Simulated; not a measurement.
Ti6O: geometry relaxation (part 1 of 2)

The run: geometry relaxation of Ti6O (slab, 7 atoms in the cell). Method and program: DFT PBE, scalar-relativistic, plane waves, PAW, PAW set soft_1, no spin polarisation.

The structure derives from an entry of the Crystallography Open Database. The input holds or restrains some coordinates. Figures and captions count atoms from 1; the log counts them from 0 in places.

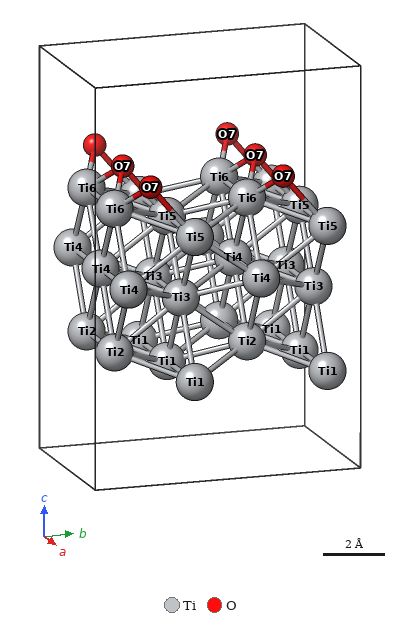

*The starting structure (ball-and-stick view of the 2 × 2 repeat of the cell, with the vacuum cut short, seen slightly off an axis; atoms are numbered from 1 in the order of the input).*

### Summary

```csv
quantity,value
outcome,converged under the restraints of the input
electrons treated,78
free energy,−15564.5942 eV
"work function, top face",4.80 eV
"work function, bottom face",3.74 eV
Fermi energy,2.387 eV
gap on the k-point mesh,none (metallic)
final volume,290.82 Å³
work function (upper face),4.80 eV
"largest force (length of the vector) at the end, held atoms and coordinates included",1.203 eV/Å
hardware,"2 threads of Arm Neoverse V2, 24 GiB of memory available, shared host"
wall time,66 s (CPU time 2.2 min)
peak memory,0.58 GiB
```

### The input
```yaml
crystal:
  lattice:
    - [2.9381632086, 0.0, 0.0]
    - [0.0, 4.6504654178, 0.0]
    - [0.0, 0.0, 21.2842240647]
  atoms:
    - { symbol: Ti, position: [0.0, 0.75, 0.1879326203] }
    - { symbol: Ti, position: [0.5, 0.25, 0.2277825419] }
    - { symbol: Ti, position: [0.5, 0.75, 0.3074823851] }
    - { symbol: Ti, position: [0.0, 0.25, 0.3461291958] }
    - { symbol: Ti, position: [0.0, 0.75, 0.4220680041] }
    - { symbol: Ti, position: [0.5, 0.25, 0.4596937166] }
    - { symbol: O, position: [1.0, 0.4166666667, 0.5085561979] }
basis:
  ecutwfc: 420
kpoints:
  mp_grid: { grid: [9, 6, 1] }
hamiltonian:
  xc: pbe
  pseudopotentials: { kind: paw, paw: { folder: soft_1 } }
scf:
  occupations: { method: gaussian, width: 0.1 }
output:
  forces: true
  eigenvalues: true
relax:
  adjacent_minimum: "off"
  f_tol: 0.025
  max_steps: 16
  constraints: [{ sites: [0, 1, 2, 3, 4, 5] }, { sites: [6], fix: xy }]
efield:
  axis: 3
  dipole_correction: true
  ramp_width: 0.04
```

Command:
```bash
dft run input.yaml --threads 2 --pin off --max-ram 6144MiB --backend cpu --events-out ev --progress --plain --runs-dir out
```

### Log
```
Engine: dft, aarch64-unknown-linux-gnu
Pseudopotentials: kind: paw
Pseudopotential: Ti, paw, valence charge 12, recommended cutoff 420 eV (normal), [file]
Pseudopotential: O, paw, valence charge 6, recommended cutoff 420 eV (normal), [file]
Functional definition: PBE
  parameter kappa = 0.804
  parameter beta = 0.06672455060314922
  exchange = pbe_x(kappa = kappa, mu = beta*pi^2/3)
  correlation = pbe_c(beta = beta)
Crystal: 7 atoms, lattice volume = 290.824 Å³
Basis set: ecut = 420 eV, 5681 PW (Γ), exchange–correlation on 40×64×288 points (8 copies of the dense FFT grid, shifted against one another)
Bands: 47, of which v1, the nominal top of the filled ones, is band 39 counted from 1 (38 counted from 0)
Symmetry: 2 space group operations
Space group: Pm (ITA 6), of the structure as read, at distance tolerance 6.6e-5 Å
k-points: 20 of 54 (time reversal used)
Non-local potential: Ti, projectors of the file, l = 0: 3, l = 1: 2, l = 2: 3, l = 3: 1
Non-local potential: O, projectors of the file, l = 0: 2, l = 1: 2, l = 2: 1
PAW form: soft (Blöchl's): semilocal exchange-correlation on the pseudo side does not see the compensation charge
PAW one-centre angular grid: Ti, 590 points (default); XC on 64 Gauss nodes
PAW one-centre angular grid: O, 110 points (default); XC on 64 Gauss nodes
Initial density: superposition of atomic densities (neutral atoms: chi_scale 0, normalization atom)
Initial wavefunctions: pseudopotential atomic-orbital guess
Functional: x = pbe(κ = 0.804, μ = 0.2195149727645171), c = pbe(β = 0.06672455060314922)
SCF iter   1: F=—  HF=-15569.997245 eV  |F-HF|=—  |Δ(HF+E_count)|=         —  Δρ=6.82e-2  dr2=7.13e1  ethr=3.10e-3  p=0.000 e·Å  D=1.11e-8 V/Å  ΔV_dip=-0.00 eV  dr2_dipole=1.35e1  V_vac-E_F(+/−)=8.13/8.13 eV  ⟨swp⟩=9.9  Hψ=4793  notcnv=0
efield: sawtooth ramp at fractional position 0.8282 (placed from the atoms, in the widest stretch of the axis that holds none; the zero of the levels goes with the place), width 0.0400; the density the first Hamiltonian is built on has a dipole p = 0.000 e·Å; the dipole correction subtracts the counter field D = 1.11e-8 V/Å, which shifts the + side's vacuum level by -0.00 eV against the − side's; the planar-averaged density in the ramp window peaks in size at 7.6e-7 e/Å³
preconditioner: auto → LDOS  [metal: Δε(μ)=0.055 eV  Ē_g=3.404 eV  σ=0.100 eV  W_gap=0.29  n_scr=42 (ndim 8)  ℏωp=11.5 eV  f_vac=0.531  D(μ)=6.97/eV (n_scr^D=36)  β→1.0]
SCF iter   2: F=—  HF=-15576.657605 eV  |F-HF|=—  |Δ(HF+E_count)|=    6.66e0  Δρ=1.56e-1  dr2=3.39e2  ethr=3.10e-3  p=-0.509 e·Å  D=-3.17e-1 V/Å  ΔV_dip=6.74 eV  dr2_dipole=1.77e2  V_vac-E_F(+/−)=6.05/-0.69 eV  ⟨swp⟩=12.2  Hψ=5324  notcnv=0  defer=32  recentre
SCF iter   3: F=—  HF=-15565.345047 eV  |F-HF|=—  |Δ(HF+E_count)|=    1.13e1  Δρ=3.17e-2  dr2=1.49e1  ethr=3.10e-3  p=-0.042 e·Å  D=-2.61e-2 V/Å  ΔV_dip=0.55 eV  dr2_dipole=4.16e0  V_vac-E_F(+/−)=6.70/6.16 eV  ⟨swp⟩=9.7  Hψ=4072  notcnv=0  defer=33
SCF iter   4: F=—  HF=-15564.348026 eV  |F-HF|=—  |Δ(HF+E_count)|=   9.97e-1  Δρ=8.54e-3  dr2=6.11e-1  ethr=3.10e-3  p=-0.006 e·Å  D=-3.66e-3 V/Å  ΔV_dip=0.08 eV  dr2_dipole=3.38e-1  V_vac-E_F(+/−)=5.72/5.63 eV  ⟨swp⟩=5.5  Hψ=1977  notcnv=0  defer=28
SCF iter   5: F=—  HF=-15564.275661 eV  |F-HF|=—  |Δ(HF+E_count)|=   7.24e-2  Δρ=2.81e-3  dr2=4.20e-2  ethr=7.84e-4  p=-0.077 e·Å  D=-4.79e-2 V/Å  ΔV_dip=1.02 eV  dr2_dipole=1.91e-2  V_vac-E_F(+/−)=5.80/4.78 eV  ⟨swp⟩=4.7  Hψ=1660  notcnv=0  defer=27
SCF iter   6: F=—  HF=-15564.272244 eV  |F-HF|=—  |Δ(HF+E_count)|=   3.42e-3  Δρ=2.81e-3  dr2=7.14e-2  ethr=5.39e-5  p=-0.146 e·Å  D=-9.11e-2 V/Å  ΔV_dip=1.94 eV  dr2_dipole=1.28e-2  V_vac-E_F(+/−)=5.86/3.92 eV  ⟨swp⟩=4.7  Hψ=2261  notcnv=0  defer=22
SCF iter   7: F=—  HF=-15564.270901 eV  |F-HF|=—  |Δ(HF+E_count)|=   1.34e-3  Δρ=1.88e-3  dr2=1.93e-2  ethr=5.39e-5  p=-0.171 e·Å  D=-1.06e-1 V/Å  ΔV_dip=2.26 eV  dr2_dipole=6.40e-3  V_vac-E_F(+/−)=5.89/3.63 eV  ⟨swp⟩=2.0  Hψ=1338  notcnv=0  defer=20
SCF iter   8: F=—  HF=-15564.269513 eV  |F-HF|=—  |Δ(HF+E_count)|=   1.39e-3  Δρ=4.34e-4  dr2=1.97e-3  ethr=2.48e-5  p=-0.167 e·Å  D=-1.04e-1 V/Å  ΔV_dip=2.21 eV  dr2_dipole=1.31e-3  V_vac-E_F(+/−)=5.86/3.66 eV  ⟨swp⟩=2.0  Hψ=1168  notcnv=0  defer=20
SCF iter   9: F=—  HF=-15564.270392 eV  |F-HF|=—  |Δ(HF+E_count)|=   8.78e-4  Δρ=2.39e-4  dr2=1.95e-4  ethr=2.53e-6  p=-0.159 e·Å  D=-9.90e-2 V/Å  ΔV_dip=2.11 eV  dr2_dipole=1.28e-5  V_vac-E_F(+/−)=5.84/3.74 eV  ⟨swp⟩=2.0  Hψ=1277  notcnv=0  defer=20
SCF iter  10: F=—  HF=-15564.270542 eV  |F-HF|=—  |Δ(HF+E_count)|=   1.50e-4  Δρ=1.03e-4  dr2=3.34e-5  ethr=2.50e-7  p=-0.159 e·Å  D=-9.88e-2 V/Å  ΔV_dip=2.10 eV  dr2_dipole=1.07e-6  V_vac-E_F(+/−)=5.84/3.74 eV  ⟨swp⟩=2.5  Hψ=1259  notcnv=0  defer=20
SCF iter  11: F=-15564.270566 eV  HF=-15564.270565 eV  |F-HF|=1.34e-6  |Δ(HF+E_count)|=   2.25e-5  Δρ=4.04e-5  dr2=4.71e-6  ethr=2.00e-8  p=-0.159 e·Å  D=-9.88e-2 V/Å  ΔV_dip=2.10 eV  dr2_dipole=1.05e-8  V_vac-E_F(+/−)=5.84/3.74 eV  ⟨swp⟩=20.4  Hψ=5415  notcnv=0
SCF 1 converged in 11 iterations: F = -15564.270566 eV  dr2 = 4.71e-6
  greatest PAW one-centre occupation: 0.999 electrons in one spin orbital (limit 2), on the Ti atom at site 3 (counted from 0), in its partial waves of l = 0
relax step   1: F+E_penalty+E_count = -15564.27056596 eV  Δ(F+E_penalty+E_count) = +0.000e0 eV  max|allowed force component| = 2.636e0 eV/Å  Δτ_max = 0.0000 Å  (11 SCF iters, dr2 threshold 1.56e-5 eV, accepted)
Initial density: handed on by an earlier stage of this run
Initial wavefunctions: those handed on with the density
iter 1 solved again at ethr=1.58e-4 eV; its pass at ethr=3.10e-3 eV (dr2=1.23e-1 eV) is discarded
SCF iter   1: F=—  HF=-15564.584828 eV  |F-HF|=—  |Δ(HF+E_count)|=         —  Δρ=6.05e-3  dr2=1.23e-1  ethr=1.58e-4  p=-0.159 e·Å  D=-9.88e-2 V/Å  ΔV_dip=2.10 eV  dr2_dipole=1.18e-2  V_vac-E_F(+/−)=5.84/3.74 eV  ⟨swp⟩=2.0  Hψ=3018  notcnv=0  defer=17
efield: sawtooth ramp at fractional position 0.8282 (handed on by an earlier solve), width 0.0400; the density the first Hamiltonian is built on has a dipole p = -0.159 e·Å; the dipole correction subtracts the counter field D = -9.88e-2 V/Å, which shifts the + side's vacuum level by +2.10 eV against the − side's; the planar-averaged density in the ramp window peaks in size at 2.1e-6 e/Å³
preconditioner: auto → LDOS  [metal: Δε(μ)=0.020 eV  Ē_g=2.796 eV  σ=0.100 eV  W_gap=0.11  n_scr=42 (ndim 8)  ℏωp=11.5 eV  f_vac=0.556  D(μ)=7.86/eV (n_scr^D=42)  β→1.0]
SCF iter   2: F=—  HF=-15564.565273 eV  |F-HF|=—  |Δ(HF+E_count)|=   1.96e-2  Δρ=3.72e-3  dr2=7.47e-2  ethr=1.58e-4  p=-0.076 e·Å  D=-4.70e-2 V/Å  ΔV_dip=1.00 eV  dr2_dipole=9.63e-3  V_vac-E_F(+/−)=4.74/3.74 eV  ⟨swp⟩=3.0  Hψ=1997  notcnv=0  defer=17
SCF iter   3: F=—  HF=-15564.542604 eV  |F-HF|=—  |Δ(HF+E_count)|=   2.27e-2  Δρ=6.38e-4  dr2=1.88e-3  ethr=9.57e-5  p=-0.112 e·Å  D=-6.95e-2 V/Å  ΔV_dip=1.48 eV  dr2_dipole=4.55e-5  V_vac-E_F(+/−)=5.22/3.74 eV  ⟨swp⟩=2.7  Hψ=1663  notcnv=0  defer=17
SCF iter   4: F=—  HF=-15564.542301 eV  |F-HF|=—  |Δ(HF+E_count)|=   3.03e-4  Δρ=2.66e-4  dr2=3.83e-4  ethr=2.41e-6  p=-0.110 e·Å  D=-6.82e-2 V/Å  ΔV_dip=1.45 eV  dr2_dipole=7.32e-5  V_vac-E_F(+/−)=5.19/3.74 eV  ⟨swp⟩=3.0  Hψ=1857  notcnv=0  defer=17
SCF iter   5: F=-15564.542257 eV  HF=-15564.542282 eV  |F-HF|=2.49e-5  |Δ(HF+E_count)|=   1.90e-5  Δρ=8.94e-5  dr2=3.61e-5  ethr=1.28e-7  p=-0.110 e·Å  D=-6.82e-2 V/Å  ΔV_dip=1.45 eV  dr2_dipole=3.48e-6  V_vac-E_F(+/−)=5.19/3.74 eV  ⟨swp⟩=11.5  Hψ=4263  notcnv=0
SCF 2 converged in 5 iterations: F = -15564.542257 eV  dr2 = 3.61e-5
relax step   2: F+E_penalty+E_count = -15564.54225685 eV  Δ(F+E_penalty+E_count) = -2.717e-1 eV  max|allowed force component| = 1.093e0 eV/Å  Δτ_max = 0.1443 Å  (5 SCF iters, dr2 threshold 1.00e-4 eV, accepted)
SCF iter   1: F=—  HF=-15564.610169 eV  |F-HF|=—  |Δ(HF+E_count)|=         —  Δρ=3.71e-3  dr2=4.95e-2  ethr=5.47e-4  p=-0.110 e·Å  D=-6.82e-2 V/Å  ΔV_dip=1.45 eV  dr2_dipole=5.36e-3  V_vac-E_F(+/−)=5.19/3.74 eV  ⟨swp⟩=3.1  Hψ=1734  notcnv=0  defer=18
efield: sawtooth ramp at fractional position 0.8282 (handed on by an earlier solve), width 0.0400; the density the first Hamiltonian is built on has a dipole p = -0.110 e·Å; the dipole correction subtracts the counter field D = -6.82e-2 V/Å, which shifts the + side's vacuum level by +1.45 eV against the − side's; the planar-averaged density in the ramp window peaks in size at 1.9e-6 e/Å³
preconditioner: auto → LDOS  [metal: Δε(μ)=0.025 eV  Ē_g=2.889 eV  σ=0.100 eV  W_gap=0.14  n_scr=42 (ndim 8)  ℏωp=11.5 eV  f_vac=0.558  D(μ)=7.71/eV (n_scr^D=42)  β→1.0]
SCF iter   2: F=—  HF=-15564.603201 eV  |F-HF|=—  |Δ(HF+E_count)|=   6.97e-3  Δρ=2.40e-3  dr2=3.49e-2  ethr=6.35e-5  p=-0.062 e·Å  D=-3.86e-2 V/Å  ΔV_dip=0.82 eV  dr2_dipole=6.01e-3  V_vac-E_F(+/−)=4.56/3.74 eV  ⟨swp⟩=3.0  Hψ=2087  notcnv=0  defer=19
SCF iter   3: F=—  HF=-15564.593926 eV  |F-HF|=—  |Δ(HF+E_count)|=   9.27e-3  Δρ=6.75e-4  dr2=1.64e-3  ethr=4.48e-5  p=-0.084 e·Å  D=-5.22e-2 V/Å  ΔV_dip=1.11 eV  dr2_dipole=1.90e-6  V_vac-E_F(+/−)=4.85/3.74 eV  ⟨swp⟩=2.3  Hψ=1683  notcnv=0  defer=19
SCF iter   4: F=—  HF=-15564.593695 eV  |F-HF|=—  |Δ(HF+E_count)|=   2.31e-4  Δρ=2.72e-4  dr2=2.64e-4  ethr=2.10e-6  p=-0.083 e·Å  D=-5.15e-2 V/Å  ΔV_dip=1.10 eV  dr2_dipole=3.79e-5  V_vac-E_F(+/−)=4.83/3.74 eV  ⟨swp⟩=3.0  Hψ=1843  notcnv=0  defer=18
SCF iter   5: F=-15564.593664 eV  HF=-15564.593681 eV  |F-HF|=1.66e-5  |Δ(HF+E_count)|=   1.44e-5  Δρ=6.24e-5  dr2=2.28e-5  ethr=9.57e-8  p=-0.083 e·Å  D=-5.14e-2 V/Å  ΔV_dip=1.09 eV  dr2_dipole=3.19e-6  V_vac-E_F(+/−)=4.83/3.74 eV  ⟨swp⟩=10.8  Hψ=4328  notcnv=0
SCF 3 converged in 5 iterations: F = -15564.593664 eV  dr2 = 2.28e-5
relax step   3: F+E_penalty+E_count = -15564.59366414 eV  Δ(F+E_penalty+E_count) = -5.141e-2 eV  max|allowed force component| = 1.091e-1 eV/Å  Δτ_max = 0.0850 Å  (5 SCF iters, dr2 threshold 7.47e-5 eV, accepted)
SCF iter   1: F=—  HF=-15564.593926 eV  |F-HF|=—  |Δ(HF+E_count)|=         —  Δρ=4.24e-4  dr2=6.07e-4  ethr=7.36e-6  p=-0.083 e·Å  D=-5.14e-2 V/Å  ΔV_dip=1.09 eV  dr2_dipole=3.64e-5  V_vac-E_F(+/−)=4.83/3.74 eV  ⟨swp⟩=2.1  Hψ=1561  notcnv=0
efield: sawtooth ramp at fractional position 0.8282 (handed on by an earlier solve), width 0.0400; the density the first Hamiltonian is built on has a dipole p = -0.083 e·Å; the dipole correction subtracts the counter field D = -5.14e-2 V/Å, which shifts the + side's vacuum level by +1.09 eV against the − side's; the planar-averaged density in the ramp window peaks in size at 1.7e-6 e/Å³
preconditioner: auto → LDOS  [metal: Δε(μ)=0.025 eV  Ē_g=2.912 eV  σ=0.100 eV  W_gap=0.14  n_scr=42 (ndim 8)  ℏωp=11.5 eV  f_vac=0.558  D(μ)=7.66/eV (n_scr^D=42)  β→1.0]
SCF iter   2: F=—  HF=-15564.594316 eV  |F-HF|=—  |Δ(HF+E_count)|=   3.90e-4  Δρ=2.94e-4  dr2=4.34e-4  ethr=7.78e-7  p=-0.078 e·Å  D=-4.84e-2 V/Å  ΔV_dip=1.03 eV  dr2_dipole=5.01e-5  V_vac-E_F(+/−)=4.77/3.74 eV  ⟨swp⟩=3.0  Hψ=1830  notcnv=0
SCF iter   3: F=—  HF=-15564.594213 eV  |F-HF|=—  |Δ(HF+E_count)|=   1.02e-4  Δρ=1.12e-4  dr2=3.83e-5  ethr=5.57e-7  p=-0.080 e·Å  D=-4.98e-2 V/Å  ΔV_dip=1.06 eV  dr2_dipole=1.03e-8  V_vac-E_F(+/−)=4.80/3.74 eV  ⟨swp⟩=2.1  Hψ=1375  notcnv=0
SCF iter   4: F=—  HF=-15564.594209 eV  |F-HF|=—  |Δ(HF+E_count)|=   4.33e-6  Δρ=3.07e-5  dr2=2.56e-6  ethr=4.91e-8  p=-0.080 e·Å  D=-4.98e-2 V/Å  ΔV_dip=1.06 eV  dr2_dipole=1.35e-7  V_vac-E_F(+/−)=4.80/3.74 eV  ⟨swp⟩=2.9  Hψ=1338  notcnv=0
SCF iter   5: F=-15564.594209 eV  HF=-15564.594209 eV  |F-HF|=5.06e-8  |Δ(HF+E_count)|=   4.35e-7  Δρ=6.84e-6  dr2=1.90e-7  ethr=9.54e-10  p=-0.080 e·Å  D=-4.97e-2 V/Å  ΔV_dip=1.06 eV  dr2_dipole=1.38e-8  V_vac-E_F(+/−)=4.80/3.74 eV  ⟨swp⟩=10.8  Hψ=3859  notcnv=0
SCF 4 converged in 5 iterations: F = -15564.594209 eV  dr2 = 1.90e-7
relax step   4: F+E_penalty+E_count = -15564.59420948 eV  Δ(F+E_penalty+E_count) = -5.453e-4 eV  max|allowed force component| = 4.303e-3 eV/Å  Δτ_max = 0.0091 Å  (5 SCF iters, dr2 threshold 7.44e-7 eV, accepted)
iter 1 solved again at ethr=2.47e-10 eV; its pass at ethr=3.10e-3 eV (dr2=1.93e-7 eV) is discarded
SCF iter   1: F=—  HF=-15564.593834 eV  |F-HF|=—  |Δ(HF+E_count)|=         —  Δρ=7.04e-6  dr2=1.93e-7  ethr=2.47e-10  p=-0.080 e·Å  D=-4.97e-2 V/Å  ΔV_dip=1.06 eV  dr2_dipole=1.25e-8  V_vac-E_F(+/−)=4.80/3.74 eV  ⟨swp⟩=1.1  Hψ=2363  notcnv=0
efield: sawtooth ramp at fractional position 0.8282 (handed on by an earlier solve), width 0.0400; the density the first Hamiltonian is built on has a dipole p = -0.080 e·Å; the dipole correction subtracts the counter field D = -4.97e-2 V/Å, which shifts the + side's vacuum level by +1.06 eV against the − side's; the planar-averaged density in the ramp window peaks in size at 1.6e-6 e/Å³
preconditioner: auto → LDOS  [metal: Δε(μ)=0.024 eV  Ē_g=2.914 eV  σ=0.100 eV  W_gap=0.14  n_scr=42 (ndim 8)  ℏωp=11.5 eV  f_vac=0.558  D(μ)=7.65/eV (n_scr^D=42)  β→1.0]
SCF iter   2: F=—  HF=-15564.594210 eV  |F-HF|=—  |Δ(HF+E_count)|=   3.75e-4  Δρ=5.66e-6  dr2=1.70e-7  ethr=2.47e-10  p=-0.080 e·Å  D=-4.98e-2 V/Å  ΔV_dip=1.06 eV  dr2_dipole=2.40e-9  V_vac-E_F(+/−)=4.80/3.74 eV  ⟨swp⟩=2.5  Hψ=1696  notcnv=0
SCF iter   3: F=-15564.594210 eV  HF=-15564.594210 eV  |F-HF|=3.49e-10  |Δ(HF+E_count)|=   9.13e-9  Δρ=1.73e-6  dr2=1.59e-8  ethr=1.28e-10  p=-0.080 e·Å  D=-4.97e-2 V/Å  ΔV_dip=1.06 eV  dr2_dipole=1.07e-9  V_vac-E_F(+/−)=4.80/3.74 eV  ⟨swp⟩=3.4  Hψ=3633  notcnv=0
SCF 5 converged in 3 iterations: F = -15564.594210 eV  dr2 = 1.59e-8
relax step   5: F+E_penalty+E_count = -15564.59420957 eV  Δ(F+E_penalty+E_count) = -9.288e-8 eV  max|allowed force component| = 4.380e-3 eV/Å  Δτ_max = 0.0000 Å  (3 SCF iters, accepted)
```
